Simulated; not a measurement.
# Band-structure calculation, with input and output: Cs₂Cd

System: Cs₂Cd (P6/mmm, 3 atoms in the cell).
Method: DFT PBE, scalar-relativistic, plane waves, PAW, no spin polarisation.

The structure was made by a generator, so it may or may not be a known phase. Figures and captions count atoms from 1; the log counts them from 0 in places.

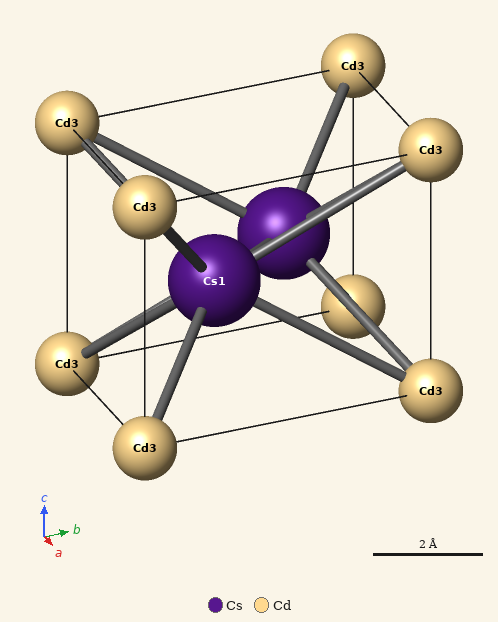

Figure 1. The input geometry (ball-and-stick view of the cell of the calculation, seen slightly off an axis; atoms are numbered from 1 in the order of the input). An atom can appear more than once, as a periodic image.

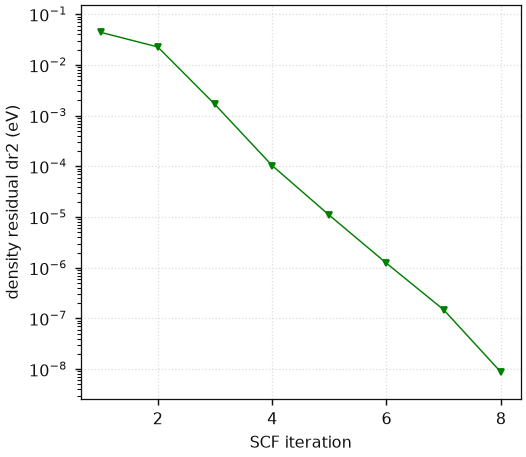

Figure 2. Convergence of the self-consistent field: density residual dr2 against the SCF iteration. The residual falls at every step.

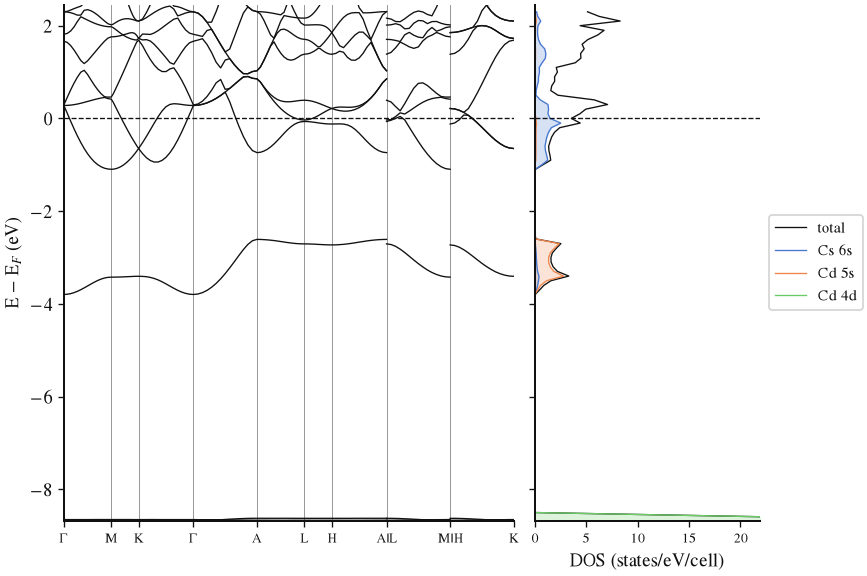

Figure 3. Band structure along Γ–M–K–Γ–A–L–H–A|L–M|H–K and density of states (projected on Löwdin-orthogonalised atomic shells), with energies from the Fermi level. Bands cross the Fermi level: a metal at this level of theory.

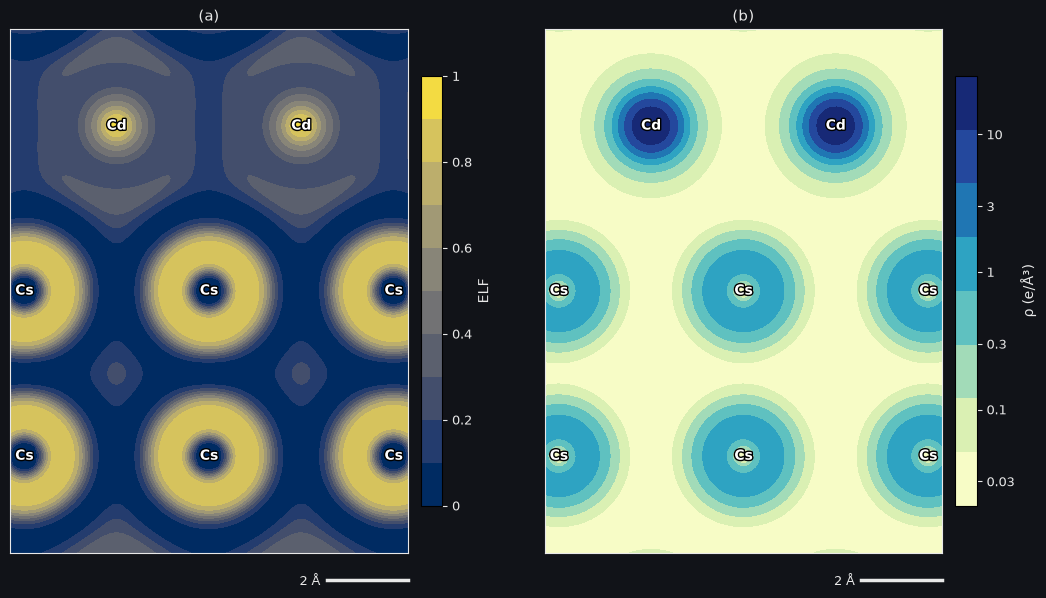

Figure 4. (a) ELF; (b) valence electron density on the (110) plane of the conventional cell. Cs–Cs (4.07 Å): the density is about 0.03 e/Å³ at the midpoint; the ELF is about 0 at the midpoint (no shared electron pair). Cs–Cd (4.67 Å): the density is about 0.02 e/Å³ at the midpoint; the ELF is about 0.10 at the midpoint; no shared electron pair. Cs–Cs (4.55 Å): the density is about 0.02 e/Å³ at the midpoint; the ELF is about 0.05 at the midpoint; no shared electron pair. Away from the nuclei the density in this plane falls to 0.01 e/Å³ at its lowest. The strong features right at Cs and Cd lie inside the PAW spheres (semicore, d or f shells) and say nothing about bonding. In a PAW calculation such maps are meaningful between the atoms, not at the nuclei.

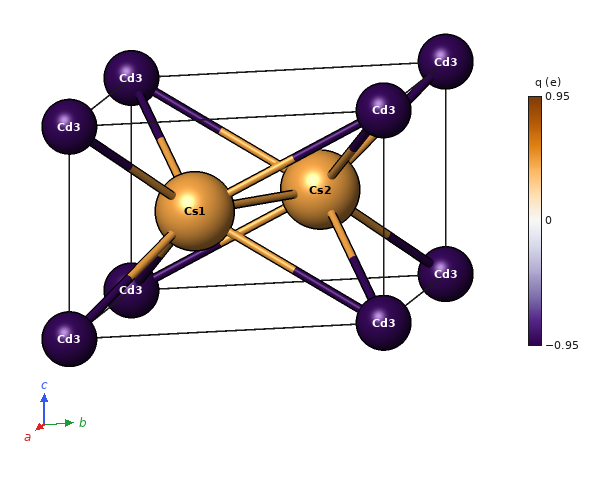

Figure 5. Bader charges, as the colour of each atom (ball-and-stick view of the cell of the calculation, seen slightly off an axis; atoms are numbered from 1 in the order of the input). By element: Cs +0.45 and Cd −0.90 e.

The input and output of the run follow.

**The input**
```yaml
crystal:
  lattice:
    - [7.0535316866, 0.0, 0.0]
    - [-3.5267658433, 6.108537627, 0.0]
    - [0.0, 0.0, 4.5522666067]
  atoms:
    - { symbol: Cs, position: [0.6666666667, 0.3333333333, 0.5] }
    - { symbol: Cs, position: [0.3333333333, 0.6666666667, 0.5] }
    - { symbol: Cd, position: [0.0, 0.0, 0.0] }
basis:
  ecutwfc: 420
kpoints:
  mp_grid: { grid: [12, 12, 10] }
  band_path:
    path:
      - [[0.0, 0.0, 0.0], [0.5, 0.0, 0.0], [0.33333333, 0.33333333, 0.0], [0.0, 0.0, 0.0], [0.0, 0.0, 0.5], [0.5, 0.0, 0.5], [0.33333333, 0.33333333, 0.5], [0.0, 0.0, 0.5]]
      - [[0.5, 0.0, 0.5], [0.5, 0.0, 0.0]]
      - [[0.33333333, 0.33333333, 0.5], [0.33333333, 0.33333333, 0.0]]
    npoints: 14
hamiltonian:
  xc: pbe
scf:
  occupations: { method: gaussian, width: 0.1 }
  n_extra_bands: 7
output:
  forces: true
  stress: true
  eigenvalues: true
  populations: true
  dos: { projected: true, de: 0.02, nscf_kmesh: { grid: [15, 15, 12] } }
  bader: true
  write_density: true
  write_potential: true
  elf: true
  volumetric_format: npy
```

Run as:
```bash
dft run input.yaml --threads 1 --pin off --max-ram 2560MiB --backend cpu --events-out ev --progress --plain --runs-dir out
```

**What the program printed**
```
scf.n_extra_bands = 7 over 19 filled bands (N_el = 38.0): the run solves 26 bands
Engine: dft, x86_64-unknown-linux-gnu
Pseudopotentials: kind: paw
Pseudopotential: Cs, paw, valence charge 9, recommended cutoff 420 eV (normal), Cs.paw
Pseudopotential: Cd, paw, valence charge 20, recommended cutoff 420 eV (normal), Cd.paw
Functional definition: PBE
  parameter kappa = 0.804
  parameter beta = 0.06672455060314922
  exchange = pbe_x(kappa = kappa, mu = beta*pi^2/3)
  correlation = pbe_c(beta = beta)
Crystal: 3 atoms, lattice volume = 196.142 Å³
Basis set: ecut = 420 eV, 3813 PW (Γ), exchange–correlation on 96×96×64 points (8 copies of the dense FFT grid, shifted against one another)
Bands: 26, of which v1, the nominal top of the filled ones, is band 19 counted from 1 (18 counted from 0)
Symmetry: 24 space group operations
Space group: P6/mmm (ITA 191), of the structure as read, at distance tolerance 5.8e-5 Å
k-points: 114 of 1440
Non-local potential: Cs, projectors of the file, l = 0: 3, l = 1: 2, l = 2: 2, l = 3: 2
Non-local potential: Cd, projectors of the file, l = 0: 3, l = 1: 2, l = 2: 2, l = 3: 1
PAW form: soft (Blöchl's): semilocal exchange-correlation on the pseudo side does not see the compensation charge
PAW one-centre angular grid: Cs, 194 points (default); XC on 64 Gauss nodes
PAW one-centre angular grid: Cd, 590 points (default); XC on 64 Gauss nodes
Initial density: superposition of atomic densities (neutral atoms: chi_scale 0, normalization atom), corrected by the library's trained network
Initial wavefunctions: pseudopotential atomic-orbital guess
Functional: x = pbe(κ = 0.804, μ = 0.2195149727645171), c = pbe(β = 0.06672455060314922)
SCF iter   1: F=—  HF=-19595.544116 eV  |F-HF|=—  |Δ(HF+E_count)|=         —  Δρ=2.05e-3  dr2=4.41e-2  ethr=1.77e-3  ⟨swp⟩=7.3  Hψ=14889  notcnv=0
preconditioner: auto → Kerker (q_TF=auto, 2.075 Å⁻¹)  [metal: Δε(μ)=0.002 eV  Ē_g=10.314 eV  σ=0.100 eV  W_gap=0.01  n_scr=32 (ndim 8)  ℏωp=13.5 eV  f_vac=0.000  D(μ)=3.37/eV (n_scr^D=20)]
SCF iter   2: F=—  HF=-19595.540969 eV  |F-HF|=—  |Δ(HF+E_count)|=   3.15e-3  Δρ=1.41e-3  dr2=2.27e-2  ethr=1.16e-4  ⟨swp⟩=1.1  Hψ=3889  notcnv=0  defer=1
SCF iter   3: F=—  HF=-19595.536804 eV  |F-HF|=—  |Δ(HF+E_count)|=   4.17e-3  Δρ=3.83e-4  dr2=1.67e-3  ethr=5.97e-5  ⟨swp⟩=1.9  Hψ=3012  notcnv=0  defer=1
SCF iter   4: F=—  HF=-19595.536595 eV  |F-HF|=—  |Δ(HF+E_count)|=   2.08e-4  Δρ=1.66e-4  dr2=1.04e-4  ethr=4.39e-6  ⟨swp⟩=2.2  Hψ=3375  notcnv=0  defer=1
SCF iter   5: F=—  HF=-19595.536617 eV  |F-HF|=—  |Δ(HF+E_count)|=   2.13e-5  Δρ=6.98e-5  dr2=1.09e-5  ethr=2.74e-7  ⟨swp⟩=2.3  Hψ=4583  notcnv=0  defer=1
SCF iter   6: F=—  HF=-19595.536710 eV  |F-HF|=—  |Δ(HF+E_count)|=   9.29e-5  Δρ=1.77e-5  dr2=1.23e-6  ethr=2.87e-8  ⟨swp⟩=2.0  Hψ=4762  notcnv=0  defer=1
SCF iter   7: F=—  HF=-19595.536711 eV  |F-HF|=—  |Δ(HF+E_count)|=   1.04e-6  Δρ=5.94e-6  dr2=1.49e-7  ethr=3.24e-9  ⟨swp⟩=2.4  Hψ=3576  notcnv=0  defer=1
SCF iter   8: F=-19595.536711 eV  HF=-19595.536711 eV  |F-HF|=2.12e-9  |Δ(HF+E_count)|=   1.32e-7  Δρ=1.46e-6  dr2=8.78e-9  ethr=2.63e-10  ⟨swp⟩=14.1  Hψ=20456  notcnv=0
SCF 1 converged in 8 iterations: F = -19595.536711 eV  dr2 = 8.78e-9
  greatest PAW one-centre occupation: 1.000 electrons in one spin orbital (limit 2), on the Cd atom at site 2 (counted from 0), in its partial waves of l = 0
NSCF: frozen V_eff on 129 k-points
NSCF: frozen V_eff on 189 k-points
SCF converged after 8 iterations
Free energy (F): -19595.536711 eV
Harris-Foulkes:  -19595.536711 eV  (|F-HF|=2.12e-9)
Internal energy: -19595.518386 eV  (E = F + TS)
E sigma→0 (E₀):  -19595.527548 eV
Entropy (-TS):   -0.018325 eV (-6.108 meV/atom)
Fermi energy:    4.666784 eV
--- Per-component energies (eV) ---
  E_band       = -729.682441
  E_kinetic    = 787.340481
  E_local      = -5536.273300  (includes V_loc(G=0)·N_el)
  E_nonlocal   = 92.457293
  E_hartree    = 2489.615778
  E_xc         = -522.655031
  E_vxc        = -470.795211  (∫ρ·V_xc dr)
  E_paw        = -14216.363230  (= ΣΔE_a)
  E_vpaw       = -581.641460  (= ΣTr[D̂ρ^β])
  E_aug_tail   = 0.000011  (compensation charges beyond the density's cutoff)
  E_ewald      = -2689.640387
  E_smearing   = -0.018325  (= −TS)
  E_closure    = 0.000000  (closes the sum)
  Σ components = -19595.536711   (vs F -19595.536711, Δ=0.00e0)
--- Forces (eV/Å), atoms counted from 1 ---
  atom   1  Cs    -0.00000000    -0.00000000    -0.00000000
  atom   2  Cs    -0.00000000     0.00000000     0.00000000
  atom   3  Cd     0.00000000    -0.00000000     0.00000000
  max |Σ_I F_I| component: 1.85e-17 eV/Å
--- Stress (GPa, compression-positive) ---
        0.000591      -0.000000       0.000000
       -0.000000       0.000591       0.000000
        0.000000       0.000000       0.024088
  P = ⅓ Tr σ = 0.0084 GPa (0.084 kbar)
--- Band table (eV; the first three rows and the last of 114) ---
  k-point 0: bands = ["-98.1596", "-59.2166", "-59.2166", "-59.2035", "-19.2922", "-19.1757", "-6.3814", "-6.3814", "-5.9301", "-5.8054", "-5.8054", "-5.7806", "-4.0108", "-4.0108", "-4.0080", "-3.9866", "-3.9866", "0.8700", "4.9455", "4.9455", "4.9568", "6.3304", "6.4819", "6.9662", "6.9662", "8.1079"]
  k-point 1: bands = ["-98.1596", "-59.2166", "-59.2166", "-59.2035", "-19.2900", "-19.1737", "-6.3763", "-6.3763", "-5.9712", "-5.8146", "-5.8019", "-5.8019", "-4.0110", "-4.0110", "-4.0031", "-3.9882", "-3.9882", "0.9466", "4.9944", "4.9944", "5.1160", "6.2911", "6.5342", "6.7667", "6.7667", "7.9763"]
  k-point 2: bands = ["-98.1596", "-59.2166", "-59.2166", "-59.2036", "-19.2844", "-19.1685", "-6.3628", "-6.3628", "-6.0755", "-5.9019", "-5.7930", "-5.7930", "-4.0116", "-4.0116", "-3.9923", "-3.9923", "-3.9902", "1.1657", "5.1352", "5.1352", "5.5110", "5.7717", "6.3257", "6.3257", "7.1252", "7.9117"]
  k-point 113: bands = ["-98.1596", "-59.2166", "-59.2166", "-59.2036", "-19.2127", "-19.2127", "-6.4056", "-6.2249", "-6.2249", "-6.0554", "-6.0554", "-5.6760", "-4.0107", "-4.0107", "-4.0037", "-4.0037", "-3.9581", "1.9389", "4.5461", "4.8811", "4.8811", "6.0505", "6.5180", "6.5180", "7.3862", "7.9250"]
--- Löwdin populations: 3 sites ---
  site symbol       q [e]
     0     Cs      8.8350
     1     Cs      8.8350
     2     Cd     19.8155
  spilling = 0.013542 (of n_electrons = 38.000000)
--- Bader charges: 3 sites ---
  site symbol  charge [e]  shift [e]
     0     Cs      0.4510     0.0000
     1     Cs      0.4510     0.0000
     2     Cd     -0.9021     0.0000
  estimated error of the sums over rays = 1.5e-4 e
```

**File bader_charges.tsv**
```
# site	symbol	x_ang	y_ang	z_ang	partial_charge_e	electrons	volume_ang3	relative_density_drop	shared_charge_e	partial_wave_shift_e
# quadrature_error_electrons = 1.5e-4
0	Cs	3.5268	2.0362	2.2761	0.45104	54.54896	57.13	-	0.45104	0.00000
1	Cs	0.0000	4.0724	2.2761	0.45104	54.54896	57.13	-	0.45104	0.00000
2	Cd	0.0000	0.0000	0.0000	-0.90208	48.90208	81.88	-	-0.90208	0.00000
```

**File populations.tsv**
```
# site	symbol	l	j	q
# orbitals = lowdin
# n_electrons = 38.000000
# spilling = 0.013542
0	Cs	0_5S	-	1.959678
0	Cs	0_6S	-	0.899076
0	Cs	1_5P	-	5.976230
1	Cs	0_5S	-	1.959678
1	Cs	0_6S	-	0.899076
1	Cs	1_5P	-	5.976230
2	Cd	0_4S	-	1.999082
2	Cd	0_5S	-	1.819100
2	Cd	1_4P	-	5.999575
2	Cd	2_4D	-	9.997697
```

**Summary**

| quantity | value |
| --- | --- |
| outcome | converged |
| space group (tolerance 0.01 Å) | P6/mmm (191) |
| electrons treated | 38 |
| free energy | −19595.5367 eV |
| Fermi energy | 4.667 eV |
| gap on the k-point mesh | none (metallic) |
| pressure | 0.01 GPa |
| largest force (length of the vector) | under 0.001 eV/Å |
| hardware | 1 thread of AMD EPYC (Zen 4), 16 GiB of memory available, shared host |
| wall time | 50 s |
| peak memory | 0.94 GiB |
